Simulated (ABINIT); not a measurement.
# CaF2 (Fluorite): G0W0 in ABINIT against the bands in the screening, part 2 of 2

Aim: move the bands in the screening of a G0W0 run on CaF2 (Fluorite) over a wide range.

ABINIT 10.8.3; PBE and many-body steps on it, plane waves. Known limits of the many-body steps: not at the basis limit; coarse k mesh.

So far. Step 2 (Screening, 4×4×4 mesh, 20 bands, screening to 163.3 eV): Local fields lower ε∞ by 6 %. On a Γ-centred mesh this coarse the value itself is usually too large, while a short band sum pulls it down. Step 5 (27 bands): The gap on the mesh goes from 7.33 eV to 10.69 eV, a correction of +3.36 eV.

## Step 6: Screening, 4×4×4 mesh, 78 bands, screening to 163.3 eV

This step: RPA screening on PBE, plane waves, norm-conserving pseudopotentials.

run.abi

```
acell 3*1.0 Angstrom
rprim 
  0.000000000000 2.731000000000 2.731000000000
  2.731000000000 0.000000000000 2.731000000000
  2.731000000000 2.731000000000 -0.000000000000
ntypat 2
znucl 20 9
natom 3
typat 1 2 2
xred 
  0.000000000000 0.000000000000 0.000000000000
  0.250000000000 0.250000000000 0.250000000000
  0.750000000000 0.750000000000 0.750000000000
pp_dirpath "pseudos"
pseudos "Ca.upf, F.upf"
ecut 36
ngkpt 4 4 4
nshiftk 1
shiftk 0 0 0
kptopt 1
chksymbreak 0
istwfk *1
occopt 1
irdwfk 1
optdriver 3
nband 78
ecuteps 6
inclvkb 2
awtr 1
symchi 1
indata_prefix "in"
outdata_prefix "out"
tmpdata_prefix "tmp"
```

Command:

```sh
$ OMP_NUM_THREADS=1 mpirun -n 8 abinit run.abi > log
```

The program printed:

```text
.Version 10.8.3 of ABINIT. v10.8.2 released Aug 2026.

 Symmetries : space group Fm -3 m (#225); Bravais cF (face-center cubic)
[... echo of the input left out ...]
== DATASET  1 ==================================================================
-   mpi_nproc: 8, omp_nthreads: 1 (-1 if OMP is not activated)

--- !DatasetInfo
iteration_state: {dtset: 1, }
dimensions: {natom: 3, nkpt: 8, mband: 78, nsppol: 1, nspinor: 1, nspden: 1, mpw: 2874, }
cutoff_energies: {ecut:  36.0, pawecutdg:  -1.0, }
[...]
--------------------------------------------------------------------------------
[... chi0 elements left out ...]
 For q-point:  0.000010 0.000020 0.000030
  dielectric constant =   2.1772
  dielectric constant without local fields =   2.3551

  Average fulfillment of the sum rule on Im[epsilon] for q-point    1 :     54.08  [%]
[... wings left out ...]
  q-point number  2        q = ( 0.250000, 0.000000, 0.000000) [r.l.u.]
--------------------------------------------------------------------------------
[... chi0 elements left out ...]
  Average fulfillment of the sum rule on Im[epsilon] for q-point    2 :     66.34  [%]

 [... 6 further q-points ...]
```

Run time: 8.1 s. Hardware: 8 MPI ranks of Arm Neoverse V2, shared host; peak memory 1.1 GiB; 64 s of CPU time.

This step gave:

```
ε∞ with local fields, on this mesh, along the program's q direction : 2.177
the same without local fields                                       : 2.355
plasma frequency                                                    : 28.50 eV
plane waves in the screening matrix                                 : 181
```

## Step 7: 78 bands

This step: G0W0 on PBE, plane waves, norm-conserving pseudopotentials.

run.abi: that of step 6 with these lines changed.

```diff
@@ -24,8 +24,17 @@
 irdwfk 1
-optdriver 3
+optdriver 4
 nband 78
+gwcalctyp 0
+ecutsigx 36
+symsigma 1
+nkptgw 2
+kptgw 
+  0.5000000000 0.5000000000 0.0000000000
+  0.0000000000 0.0000000000 0.0000000000
+bdgw 
+  10 14
+  10 15
 ecuteps 6
-inclvkb 2
-awtr 1
-symchi 1
+irdscr 1
+ppmodel 1
 indata_prefix "in"
```

The program printed:

```text
.Version 10.8.3 of ABINIT. v10.8.2 released Aug 2026.

 Symmetries : space group Fm -3 m (#225); Bravais cF (face-center cubic)
[... echo of the input left out ...]
== DATASET  1 ==================================================================
-   mpi_nproc: 8, omp_nthreads: 1 (-1 if OMP is not activated)

--- !DatasetInfo
iteration_state: {dtset: 1, }
dimensions: {natom: 3, nkpt: 8, mband: 78, nsppol: 1, nspinor: 1, nspden: 1, mpw: 2874, }
cutoff_energies: {ecut:  36.0, pawecutdg:  -1.0, }
[...]
Band     E0 <VxcDFT>   SigX SigC(E0)      Z dSigC/dE  Sig(E)    E-E0       E
[...]
14  10.399 -14.763  -7.258  -3.676   0.876  -0.141 -11.408   3.355  13.755
       15  10.399 -14.763  -7.258  -3.676   0.876  -0.141 -11.408   3.355  13.755

== END DATASET(S) ==============================================================
================================================================================

 -outvars: echo values of variables after computation  --------
           etotal      0.0000000000E+00
            nband          78
             nkpt           8
          spgroup         225
 [... the other variables as echoed above ...]

 Calculation completed.
```

Run time: 3.7 s. Hardware: 8 MPI ranks; peak memory 1.1 GiB; 29 s of CPU time.

This step gave:

* G0W0 gap on the points computed: 10.23 eV
* starting gap on the mesh: 7.332 eV
* k of the valence top: 0.5, 0.5, 0
* k of the conduction bottom: 0, 0, 0
* least direct G0W0 gap on the computed points: 10.55 eV

Against the run before, the gap moves by −0.458 eV.

## Step 8: Screening, 4×4×4 mesh, 165 bands, screening to 163.3 eV

This step: RPA screening on PBE, plane waves, norm-conserving pseudopotentials.

run.abi: that of step 7 with these lines changed.

```diff
@@ -24,17 +24,8 @@
 irdwfk 1
-optdriver 4
-nband 78
-gwcalctyp 0
-ecutsigx 36
-symsigma 1
-nkptgw 2
-kptgw 
-  0.5000000000 0.5000000000 0.0000000000
-  0.0000000000 0.0000000000 0.0000000000
-bdgw 
-  10 14
-  10 15
+optdriver 3
+nband 165
 ecuteps 6
-irdscr 1
-ppmodel 1
+inclvkb 2
+awtr 1
+symchi 1
 indata_prefix "in"
```

The program printed:

```text
.Version 10.8.3 of ABINIT. v10.8.2 released Aug 2026.

 Symmetries : space group Fm -3 m (#225); Bravais cF (face-center cubic)
[... echo of the input left out ...]
== DATASET  1 ==================================================================
-   mpi_nproc: 8, omp_nthreads: 1 (-1 if OMP is not activated)

--- !DatasetInfo
iteration_state: {dtset: 1, }
dimensions: {natom: 3, nkpt: 8, mband: 165, nsppol: 1, nspinor: 1, nspden: 1, mpw: 2874, }
cutoff_energies: {ecut:  36.0, pawecutdg:  -1.0, }
[...]
--------------------------------------------------------------------------------
[... chi0 elements left out ...]
 For q-point:  0.000010 0.000020 0.000030
  dielectric constant =   2.1817
  dielectric constant without local fields =   2.3645

  Average fulfillment of the sum rule on Im[epsilon] for q-point    1 :     75.06  [%]
[... wings left out ...]
  q-point number  2        q = ( 0.250000, 0.000000, 0.000000) [r.l.u.]
--------------------------------------------------------------------------------
[... chi0 elements left out ...]
  Average fulfillment of the sum rule on Im[epsilon] for q-point    2 :     81.61  [%]

 [... 6 further q-points ...]
```

Wall time 16 s (8 MPI ranks); peak memory 1.4 GiB; 2.1 min of CPU time.

Numbers from this step:

```
ε∞ with local fields, on this mesh, along the program's q direction : 2.182
the same without local fields                                       : 2.365
plasma frequency                                                    : 28.50 eV
plane waves in the screening matrix                                 : 181
```

## Step 9: 165 bands

This step: G0W0 on PBE, plane waves, norm-conserving pseudopotentials.

run.abi: that of step 8 with these lines changed.

```diff
@@ -24,8 +24,17 @@
 irdwfk 1
-optdriver 3
-nband 165
+optdriver 4
+nband 78
+gwcalctyp 0
+ecutsigx 36
+symsigma 1
+nkptgw 2
+kptgw 
+  0.5000000000 0.5000000000 0.0000000000
+  0.0000000000 0.0000000000 0.0000000000
+bdgw 
+  10 14
+  10 15
 ecuteps 6
-inclvkb 2
-awtr 1
-symchi 1
+irdscr 1
+ppmodel 1
 indata_prefix "in"
```

The program printed:

```text
.Version 10.8.3 of ABINIT. v10.8.2 released Aug 2026.

 Symmetries : space group Fm -3 m (#225); Bravais cF (face-center cubic)
[... echo of the input left out ...]
== DATASET  1 ==================================================================
-   mpi_nproc: 8, omp_nthreads: 1 (-1 if OMP is not activated)

--- !DatasetInfo
iteration_state: {dtset: 1, }
dimensions: {natom: 3, nkpt: 8, mband: 78, nsppol: 1, nspinor: 1, nspden: 1, mpw: 2874, }
cutoff_energies: {ecut:  36.0, pawecutdg:  -1.0, }
[...]
Band     E0 <VxcDFT>   SigX SigC(E0)      Z dSigC/dE  Sig(E)    E-E0       E
[...]
14  10.399 -14.763  -7.258  -3.739   0.877  -0.140 -11.460   3.303  13.702
       15  10.399 -14.763  -7.258  -3.739   0.877  -0.140 -11.460   3.303  13.702

== END DATASET(S) ==============================================================
================================================================================

 -outvars: echo values of variables after computation  --------
           etotal      0.0000000000E+00
            nband          78
             nkpt           8
          spgroup         225
 [... the other variables as echoed above ...]

 Calculation completed.
```

Wall time 3.8 s (8 MPI ranks); peak memory 1.1 GiB; 29 s of CPU time.

This step gave:

- G0W0 gap on the points computed: 10.16 eV
- starting gap on the mesh: 7.332 eV
- k of the valence top: 0.5, 0.5, 0
- k of the conduction bottom: 0, 0, 0
- least direct G0W0 gap on the computed points: 10.48 eV

Against the run before, the gap moves by −0.073 eV.

## Step 10: The runs together

Times are wall times on 8 MPI ranks of Arm Neoverse V2, shared host, good to a factor of about two. A run's time includes the screening step that it read.

```tsv
run	mesh	bands	screening cutoff (eV)	DFT gap (eV)	gap on the mesh (eV)	direct (eV)	ε∞ used	time
20 bands	4×4×4	78	163.3	7.332	11.393	11.697	1.93	6.4 s
27 bands	4×4×4	78	163.3	7.332	10.688	11.001	2.11	7.1 s
78 bands	4×4×4	78	163.3	7.332	10.230	10.555	2.18	12 s
165 bands	4×4×4	78	163.3	7.332	10.157	10.483	2.18	20 s
```

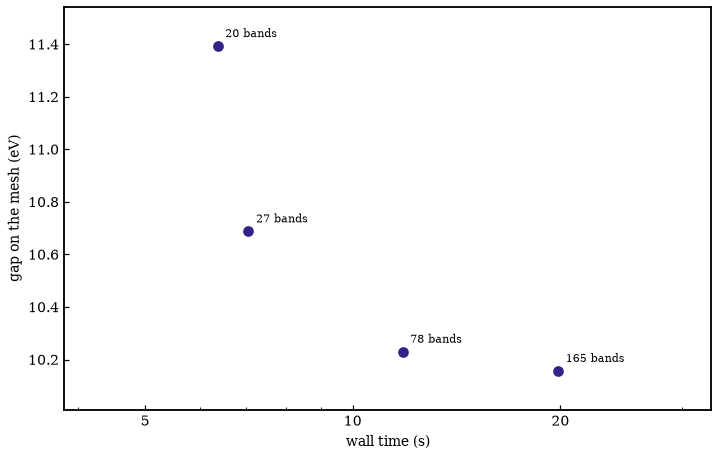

Result against wall time.

## Step 11: Summary of results

| Quantity | Value |
| --- | --- |
| 20 bands | 11.393 eV |
| 27 bands | 10.688 eV |
| 78 bands | 10.230 eV |
| 165 bands | 10.157 eV |
| known limits | not at the basis limit; coarse k mesh |

In words: The setting moved: bands in the screening. From 20 bands to 165 bands the gap moves by −1.24 eV, for 3.1 times the time. The last step still moves it by −0.073 eV. Bands and screening cutoff are coupled, so a series along one setting does not show full convergence. Bands and cutoff are finite, so the gap is not at the basis limit. The miss can reach some tenths of an eV and take either sign; the mesh is an error of its own. In the G0W0 runs levels were corrected at 2 k points alone, so a gap called «on the mesh» is the least over those, and an edge elsewhere would be missed. The 4×4×4 mesh is coarse for this cell, which bears on the long-range parts of exchange and screening.

[Paths, hosts, dates, memory and timing lines, banners, echoed tables and standing remarks are left out of the program output.]

[Logs are printed without paths, hosts, clocks, repeated set-up lines and the standing remarks that a program may print on its own settings, such as how far it seeks lower states.]

[Runs of the session that timed out or met a known fault of the program may be left out.]

[Hosts, paths, dates, database ids (printed as entryN), source tags and the programs' standing remarks are cut or masked in the printed files.]

[G0W0 gaps are taken among the corrected bands and points alone; a level outside them can change the order at an edge.]

[Where the unnamed code stands beside ABINIT at settings called matched, ABINIT's density can come from a denser mesh and the files from another edition; pairs whose starting gaps differed by over 0.03 eV were left out, so agreement reads better than it is.]
